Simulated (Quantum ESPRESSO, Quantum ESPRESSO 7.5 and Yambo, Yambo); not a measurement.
## AlAs (F-43m): G0W0 with Yambo, start to end

Wanted: ground state, empty states, screening and self-energy for AlAs (F-43m).

Program: Quantum ESPRESSO 7.5 and Yambo 5.3.0. Level of theory: PBE and many-body steps on it, plane waves. Results are calculated unless marked as measured.

**The experiments to reproduce.**

- Gap 3.018 eV: lowest direct gap at Gamma; earlier measurement quoted from literature, technique not stated; 300 K; bulk crystal (pure AlAs, literature value used as model input) (quoted in “Simultaneous Measurement of Mid-Infrared Refractive Indices in Thin-Film Heterostructures: Methodology and Results for GaAs/AlGaAs”, 2023, arxiv:2301.08293).

## Step 1: The starting structure

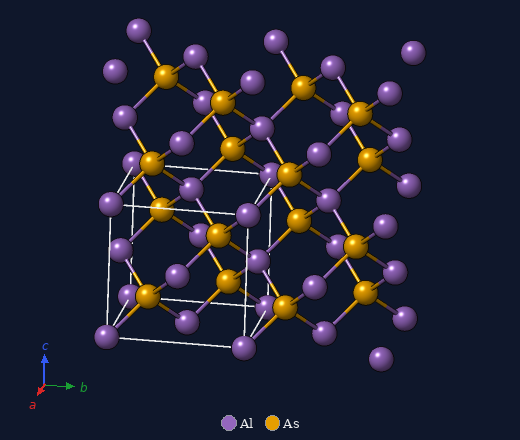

The cell as given, slightly off an axis (aluminium purple, arsenic orange). 1×2×2 cells are drawn. This picture shows the conventional cell, with its axes. Bonds to atoms that aren't drawn are left out. Some periodic images of atoms are drawn too.

The cell and positions come from the Crystallography Open Database and are kept as given unless a step says otherwise.

## Step 2: Ground state

This step: Quantum ESPRESSO 7.5; DFT, PBE, plane waves, norm-conserving pseudopotentials.

The ground-state density comes first.

pw.in

```
&control
  calculation = 'scf'
  prefix = 'x'
  outdir = 'o'
  pseudo_dir = 'pseudo'
/
&system
  ibrav = 0
  nat = 2
  ntyp = 2
  ecutwfc = 100.0
  nbnd = 18
  force_symmorphic = .true.
/
&electrons
  conv_thr = 1e-10
  electron_maxstep = 80
  mixing_beta = 0.5
/
ATOMIC_SPECIES
  Al 26.982 Al.upf
  As 74.922 As.upf
CELL_PARAMETERS angstrom
  0.0000000000 2.8304000000 2.8304000000
  2.8304000000 0.0000000000 2.8304000000
  2.8304000000 2.8304000000 -0.0000000000
ATOMIC_POSITIONS crystal
  Al 0.0000000000 0.0000000000 0.0000000000
  As 0.2500000000 0.2500000000 0.2500000000
K_POINTS automatic
  6 6 6 0 0 0
```

The run is started by

```console
$ OMP_NUM_THREADS=1 mpirun -n 4 pw.x -nk 4 -in pw.in > pw.out
```

What it wrote:

```text
Program PWSCF v.7.5 starts

     This program is part of the open-source Quantum ESPRESSO suite
     for quantum simulation of materials; please cite
         "P. Giannozzi et al., J. Phys.:Condens. Matter 21 395502 (2009);
         "P. Giannozzi et al., J. Phys.:Condens. Matter 29 465901 (2017);
         "P. Giannozzi et al., J. Chem. Phys. 152 154105 (2020);
     in publications or presentations arising from this work. More details at
     Message from routine setup:
     using ibrav=0 with symmetry is DISCOURAGED, use correct ibrav instead

     G-vector sticks info

     bravais-lattice index     =            0
     lattice parameter (alat)  =       7.5642  a.u.
     unit-cell volume          =     306.0343 (a.u.)^3
     number of atoms/cell      =            2
     number of atomic types    =            2
     number of electrons       =        26.00
     number of Kohn-Sham states=           18
     kinetic-energy cutoff     =     100.0000  Ry
     charge density cutoff     =     400.0000  Ry
     scf convergence threshold =      1.0E-10
     mixing beta               =       0.5000
     number of iterations used =            8  plain     mixing
     Exchange-correlation= PBE
                           (   1   4   3   4   0   0   0)

     celldm(1)=   7.564177  celldm(2)=   0.000000  celldm(3)=   0.000000
     celldm(4)=   0.000000  celldm(5)=   0.000000  celldm(6)=   0.000000

     crystal axes: (cart. coord. in units of alat)
               a(1) = (   0.000000   0.707107   0.707107 )
               a(2) = (   0.707107   0.000000   0.707107 )
               a(3) = (   0.707107   0.707107  -0.000000 )

     reciprocal axes: (cart. coord. in units 2 pi/alat)
               b(1) = ( -0.707107  0.707107  0.707107 )
               b(2) = (  0.707107 -0.707107  0.707107 )
               b(3) = (  0.707107  0.707107 -0.707107 )
     Pseudo is Norm-conserving + core correction, Zval =  3.0
     Generated using ONCVPSP code by D. R. Hamann
     Using radial grid of 1876 points,  6 beta functions with:
     Pseudo is Norm-conserving + core correction, Zval = 23.0
     Generated using ONCVPSP code by D. R. Hamann
     Using radial grid of 1358 points,  6 beta functions with:
     Al                3.00    26.98200     Al( 1.00)
     As               23.00    74.92200     As( 1.00)

     24 Sym. Ops. (no inversion) found

   Cartesian axes

     site n.     atom                  positions (alat units)
         1        Al     tau(   1) = (   0.0000000   0.0000000   0.0000000  )
         2        As     tau(   2) = (   0.3535534   0.3535534   0.3535534  )

     number of k points=    16
                       cart. coord. in units 2pi/alat
        k(    1) = (   0.0000000   0.0000000   0.0000000), wk =   0.0092593
        k(    2) = (   0.1178511   0.1178511  -0.1178511), wk =   0.0740741
        k(    3) = (   0.2357023   0.2357023  -0.2357023), wk =   0.0740741
        k(    4) = (  -0.3535534  -0.3535534   0.3535534), wk =   0.0370370
        k(    5) = (   0.2357023   0.0000000  -0.0000000), wk =   0.0555556
        k(    6) = (   0.3535534   0.1178511  -0.1178511), wk =   0.2222222
        k(    7) = (  -0.2357023  -0.4714045   0.4714045), wk =   0.2222222
        k(    8) = (  -0.1178511  -0.3535534   0.3535534), wk =   0.2222222
        k(    9) = (   0.0000000  -0.2357023   0.2357023), wk =   0.1111111
        k(   10) = (   0.4714045   0.0000000  -0.0000000), wk =   0.0555556
     [... 4 further rows ...]
        k(   15) = (  -0.1178511  -0.3535534   0.5892557), wk =   0.2222222
        k(   16) = (  -0.7071068   0.2357023   0.0000000), wk =   0.1111111

     Dense  grid:    41151 G-vectors     FFT dimensions: (  50,  50,  50)

     Initial potential from superposition of free atoms

     starting charge      25.9973, renormalised to      26.0000
     Starting wfcs are   17 randomized atomic wfcs +    1 random wfcs

     per-process dynamical memory:    36.4 Mb

     Self-consistent Calculation

     iteration #  1     ecut=   100.00 Ry     beta= 0.50

     Threshold (ethr) on eigenvalues was too large:
     Diagonalizing with lowered threshold

     total energy              =    -615.20921672 Ry
     estimated scf accuracy    <       0.06450245 Ry

     iteration #  2     ecut=   100.00 Ry     beta= 0.50

     total energy              =    -615.21501088 Ry
     estimated scf accuracy    <       0.00705633 Ry

     iteration #  3     ecut=   100.00 Ry     beta= 0.50

     total energy              =    -615.21522715 Ry
     estimated scf accuracy    <       0.00092289 Ry

     iteration #  4     ecut=   100.00 Ry     beta= 0.50

     total energy              =    -615.21526711 Ry
     estimated scf accuracy    <       0.00002704 Ry

     iteration #  5     ecut=   100.00 Ry     beta= 0.50

     total energy              =    -615.21527209 Ry
     estimated scf accuracy    <       0.00000430 Ry

     iteration #  6     ecut=   100.00 Ry     beta= 0.50

     total energy              =    -615.21527314 Ry
     estimated scf accuracy    <       0.00000011 Ry

     iteration #  7     ecut=   100.00 Ry     beta= 0.50

     total energy              =    -615.21527315 Ry
     estimated scf accuracy    <       0.00000004 Ry

     iteration #  8     ecut=   100.00 Ry     beta= 0.50

     total energy              =    -615.21527316 Ry
     estimated scf accuracy    <          4.5E-09 Ry

     iteration #  9     ecut=   100.00 Ry     beta= 0.50

     End of self-consistent calculation

          k = 0.0000 0.0000 0.0000 (  5065 PWs)   bands (ev):

  -176.9880-120.3708-120.3708-120.3708 -27.3877 -27.3877 -27.3877 -27.3771
   -27.3771  -4.8705   6.9991   6.9991   6.9991   9.0493  11.2909  11.2909
    11.2909  16.0431

          k = 0.1179 0.1179-0.1179 (  5125 PWs)   bands (ev):

  -176.9880-120.3708-120.3708-120.3708 -27.3876 -27.3874 -27.3874 -27.3771
   -27.3771  -4.6027   4.9035   6.7361   6.7361   9.8228  11.7273  11.7273
    12.1970  15.2544

          k = 0.2357 0.2357-0.2357 (  5159 PWs)   bands (ev):

  -176.9880-120.3708-120.3708-120.3708 -27.3874 -27.3870 -27.3870 -27.3770
   -27.3770  -3.9251   2.5094   6.3357   6.3357   9.3686  11.8658  11.8658
    14.5041  16.0682

          k =-0.3536-0.3536 0.3536 (  5168 PWs)   bands (ev):

     [... further k-points ...]

     highest occupied, lowest unoccupied level (ev):     6.9991    8.4373

!    total energy              =    -615.21527316 Ry
     estimated scf accuracy    <          9.7E-12 Ry

     The total energy is the sum of the following terms:
     one-electron contribution =    -601.97546750 Ry
     hartree contribution      =     285.19499541 Ry
     xc contribution           =     -57.50408890 Ry
     ewald contribution        =    -240.93071217 Ry

     convergence has been achieved in   9 iterations

     XML data file, charge density, pseudopotentials, collected wavefunctions

=------------------------------------------------------------------------------=
   JOB DONE.
=------------------------------------------------------------------------------=
```

Wall time 7.9 s (4 MPI ranks of Arm Neoverse V1, shared host); peak memory 0.34 GiB; 32 s of CPU time.

Numbers from this step:

```
total energy               : -8370.4302 eV
gap                        : 1.438 eV
k of the valence top       : 0, 0, 0
k of the conduction bottom : 0, -0.5, -0.5
least direct gap           : 2.050 eV
```

The gap is indirect, with the least direct gap 0.61 eV higher.

## Step 3: Bands along the symmetry lines

Levels along a band path, at the cheap level, show where the edges lie and whether the meshes to come will hold them.

pw.in

```
&control
  calculation = 'bands'
  prefix = 'x'
  outdir = 'o'
  pseudo_dir = 'pseudo'
/
&system
  ibrav = 0
  nat = 2
  ntyp = 2
  ecutwfc = 100.0
  nbnd = 19
  force_symmorphic = .true.
/
&electrons
  conv_thr = 1e-9
  electron_maxstep = 80
  diago_full_acc = .true.
  diago_thr_init = 5e-6
/
ATOMIC_SPECIES
  Al 26.982 Al.upf
  As 74.922 As.upf
CELL_PARAMETERS angstrom
  0.0000000000 2.8304000000 2.8304000000
  2.8304000000 0.0000000000 2.8304000000
  2.8304000000 2.8304000000 -0.0000000000
ATOMIC_POSITIONS crystal
  Al 0.0000000000 0.0000000000 0.0000000000
  As 0.2500000000 0.2500000000 0.2500000000
K_POINTS crystal
  50
  0.00000000 0.00000000 0.00000000 1
  -0.06250000 -0.06250000 0.00000000 1
  -0.12500000 -0.12500000 0.00000000 1
  -0.18750000 -0.18750000 0.00000000 1
  -0.25000000 -0.25000000 0.00000000 1
  -0.31250000 -0.31250000 0.00000000 1
  -0.37500000 -0.37500000 0.00000000 1
  -0.43750000 -0.43750000 0.00000000 1
  -0.50000000 -0.50000000 0.00000000 1
  -0.48437500 -0.48437500 0.03125000 1
  -0.46875000 -0.46875000 0.06250000 1
  -0.45312500 -0.45312500 0.09375000 1
  -0.43750000 -0.43750000 0.12500000 1
  -0.42187500 -0.42187500 0.15625000 1
  -0.40625000 -0.40625000 0.18750000 1
  -0.39062500 -0.39062500 0.21875000 1
  -0.37500000 -0.37500000 0.25000000 1
  -0.37500000 0.00000000 0.37500000 1
  -0.32812500 0.00000000 0.32812500 1
  -0.28125000 0.00000000 0.28125000 1
  -0.23437500 0.00000000 0.23437500 1
  -0.18750000 0.00000000 0.18750000 1
  -0.14062500 0.00000000 0.14062500 1
  -0.09375000 0.00000000 0.09375000 1
  -0.04687500 0.00000000 0.04687500 1
  0.00000000 0.00000000 0.00000000 1
  0.00000000 0.00000000 0.06250000 1
  0.00000000 0.00000000 0.12500000 1
  0.00000000 0.00000000 0.18750000 1
  0.00000000 0.00000000 0.25000000 1
  0.00000000 0.00000000 0.31250000 1
  0.00000000 0.00000000 0.37500000 1
  0.00000000 0.00000000 0.43750000 1
  -0.00000000 -0.00000000 0.50000000 1
  -0.06250000 -0.03125000 0.46875000 1
  -0.12500000 -0.06250000 0.43750000 1
  -0.18750000 -0.09375000 0.40625000 1
  -0.25000000 -0.12500000 0.37500000 1
  -0.31250000 -0.15625000 0.34375000 1
  -0.37500000 -0.18750000 0.31250000 1
  -0.43750000 -0.21875000 0.28125000 1
  -0.50000000 -0.25000000 0.25000000 1
  -0.50000000 -0.28125000 0.21875000 1
  -0.50000000 -0.31250000 0.18750000 1
  -0.50000000 -0.34375000 0.15625000 1
  -0.50000000 -0.37500000 0.12500000 1
  -0.50000000 -0.40625000 0.09375000 1
  -0.50000000 -0.43750000 0.06250000 1
  -0.50000000 -0.46875000 0.03125000 1
  -0.50000000 -0.50000000 0.00000000 1
```

What it wrote:

```text
[banner, memory and clock lines left out]
Program PWSCF v.7.5 starts

     Atomic positions and unit cell read from directory:
     o/x.save/

     Message from routine setup:
     using ibrav=0 with symmetry is DISCOURAGED, use correct ibrav instead

     G-vector sticks info

     bravais-lattice index     =            0
     lattice parameter (alat)  =       7.5642  a.u.
     unit-cell volume          =     306.0343 (a.u.)^3
     number of atoms/cell      =            2
     number of atomic types    =            2
     number of electrons       =        26.00
     number of Kohn-Sham states=           19
     kinetic-energy cutoff     =     100.0000  Ry
     charge density cutoff     =     400.0000  Ry
     Exchange-correlation= PBE
                           (   1   4   3   4   0   0   0)

     celldm(1)=   7.564177  celldm(2)=   0.000000  celldm(3)=   0.000000
     celldm(4)=   0.000000  celldm(5)=   0.000000  celldm(6)=   0.000000

     crystal axes: (cart. coord. in units of alat)
               a(1) = (   0.000000   0.707107   0.707107 )
               a(2) = (   0.707107   0.000000   0.707107 )
               a(3) = (   0.707107   0.707107  -0.000000 )

     reciprocal axes: (cart. coord. in units 2 pi/alat)
               b(1) = ( -0.707107  0.707107  0.707107 )
               b(2) = (  0.707107 -0.707107  0.707107 )
               b(3) = (  0.707107  0.707107 -0.707107 )
     Pseudo is Norm-conserving + core correction, Zval =  3.0
     Generated using ONCVPSP code by D. R. Hamann
     Using radial grid of 1876 points,  6 beta functions with:
     Pseudo is Norm-conserving + core correction, Zval = 23.0
     Generated using ONCVPSP code by D. R. Hamann
     Using radial grid of 1358 points,  6 beta functions with:
     Al                3.00    26.98200     Al( 1.00)
     As               23.00    74.92200     As( 1.00)

     24 Sym. Ops. (no inversion) found

   Cartesian axes

     site n.     atom                  positions (alat units)
         1        Al     tau(   1) = (   0.0000000   0.0000000   0.0000000  )
         2        As     tau(   2) = (   0.3535534   0.3535534   0.3535534  )

     number of k points=    50
                       cart. coord. in units 2pi/alat
        k(    1) = (   0.0000000   0.0000000   0.0000000), wk =   0.0400000
        k(    2) = (   0.0000000   0.0000000  -0.0883883), wk =   0.0400000
        k(    3) = (   0.0000000   0.0000000  -0.1767767), wk =   0.0400000
[...]
[... 38 further rows ...]
        k(   49) = (   0.0441942  -0.0000000  -0.7071068), wk =   0.0400000
        k(   50) = (   0.0000000   0.0000000  -0.7071068), wk =   0.0400000

     Dense  grid:    41151 G-vectors     FFT dimensions: (  50,  50,  50)

     The potential is recalculated from file :
     o/x.save/charge-density

     Starting wfcs are   17 randomized atomic wfcs +    2 random wfcs

     Band Structure Calculation

     End of band structure calculation

          k = 0.0000 0.0000 0.0000 (  5065 PWs)   bands (ev):

  -176.9881-120.3709-120.3709-120.3709 -27.3877 -27.3877 -27.3877 -27.3771
   -27.3771  -4.8705   6.9991   6.9991   6.9991   9.0493  11.2909  11.2909
    11.2909  16.0428  16.0432

          k = 0.0000 0.0000-0.0884 (  5101 PWs)   bands (ev):

  -176.9881-120.3709-120.3709-120.3709 -27.3877 -27.3877 -27.3877 -27.3772
   -27.3771  -4.8189   6.5121   6.8545   6.8545   9.5625  11.1013  11.5139
    11.5139  15.4182  16.1124

          k = 0.0000 0.0000-0.1768 (  5109 PWs)   bands (ev):

  -176.9881-120.3709-120.3709-120.3709 -27.3878 -27.3874 -27.3874 -27.3772
   -27.3770  -4.6665   5.6198   6.5003   6.5003  10.4623  10.6504  12.1006
    12.1006  14.3969  16.3194

          k =-0.0000 0.0000-0.2652 (  5141 PWs)   bands (ev):

[...]
k = 0.0000 0.0000-0.3536 (  5105 PWs)   bands (ev):

[...]
k = 0.0000-0.0000-0.4419 (  5157 PWs)   bands (ev):

[...]
k =-0.0000 0.0000-0.5303 (  5173 PWs)   bands (ev):

[...]
k = 0.0000-0.0000-0.6187 (  5169 PWs)   bands (ev):

[...]
k = 0.5303-0.0000-0.5303 (  5174 PWs)   bands (ev):

[...]
k = 0.0000 0.0000 0.0000 (  5065 PWs)   bands (ev):

[...]
k = 0.1326 0.0000-0.7071 (  5176 PWs)   bands (ev):

[...]
k = 0.0884-0.0000-0.7071 (  5176 PWs)   bands (ev):

[...]
k = 0.0442-0.0000-0.7071 (  5158 PWs)   bands (ev):

  -176.9881-120.3709-120.3709-120.3709 -27.3885 -27.3858 -27.3858 -27.3777
   -27.3763  -2.9038   1.5835   4.7832   4.7937   8.5135   9.3785  17.1099
    17.2964  18.4225  19.5631

          k = 0.0000 0.0000-0.7071 (  5138 PWs)   bands (ev):

  -176.9881-120.3709-120.3709-120.3709 -27.3885 -27.3858 -27.3858 -27.3777
   -27.3762  -2.9050   1.5733   4.8259   4.8259   8.4373   9.2999  17.3240
    17.3240  18.7653  19.6598

     XML data file, pseudopotentials, collected wavefunctions
```

The job ended after 6.7 s (4 MPI ranks; peak memory 0.3 GiB).

Numbers from this step:

* gap: 1.438 eV
* k of the valence top: 0, 0, 0
* k of the conduction bottom: -0.5, -0.5, 0
* least direct gap: 2.050 eV

The gap is 1.438 eV, as in the run before at this level.

The electronic bands at the labelled points (eV, zero at the top of the highest filled band):

| point | band 10 | band 11 | band 12 | band 13 | band 14 | band 15 | band 16 | band 17 |
| --- | --- | --- | --- | --- | --- | --- | --- | --- |
| Γ | -11.87 | 0.00 | 0.00 | 0.00 | 2.05 | 4.29 | 4.29 | 4.29 |
| X | -9.90 | -5.43 | -2.17 | -2.17 | 1.44 | 2.30 | 10.32 | 10.32 |
| U | -9.93 | -5.17 | -3.41 | -1.80 | 2.24 | 4.98 | 8.18 | 8.33 |
| jump to K | -9.93 | -5.17 | -3.41 | -1.80 | 2.24 | 4.98 | 8.18 | 8.33 |
| Γ | -11.87 | 0.00 | 0.00 | 0.00 | 2.05 | 4.29 | 4.29 | 4.29 |
| L | -10.45 | -5.57 | -0.82 | -0.82 | 2.14 | 4.69 | 4.69 | 7.76 |
| W | -9.87 | -5.08 | -3.18 | -2.82 | 4.33 | 5.65 | 5.71 | 6.07 |
| X | -9.90 | -5.43 | -2.17 | -2.17 | 1.44 | 2.30 | 10.32 | 10.32 |

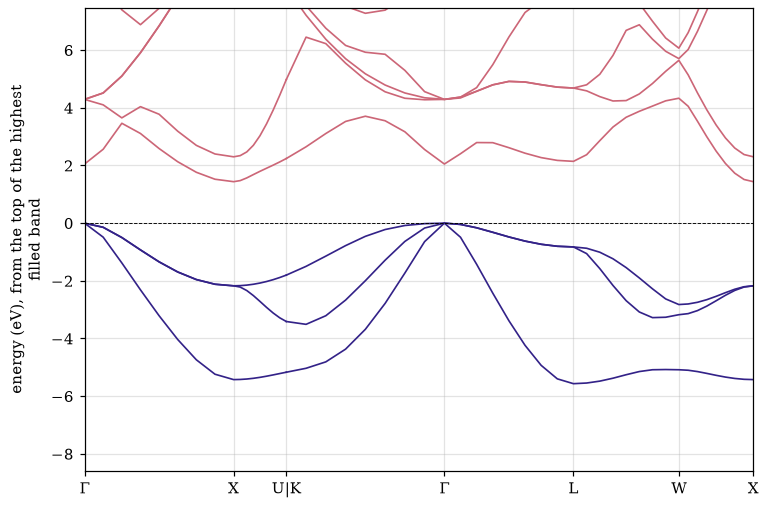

Electronic bands along the path; lines of filled and empty bands in two colours.

(Part 1 of 3 ends here.)

[Paths, hosts, dates, memory and timing lines, banners, echoed tables and standing remarks are left out of the program output.]

[Logs are printed without paths, hosts, clocks, repeated set-up lines and the standing remarks that a program may print on its own settings, such as how far it seeks lower states.]

[Runs of the session that timed out or met a known fault of the program may be left out.]

[Hosts, paths, dates, database ids (printed as entryN), source tags and the programs' standing remarks are cut or masked in the printed files.]
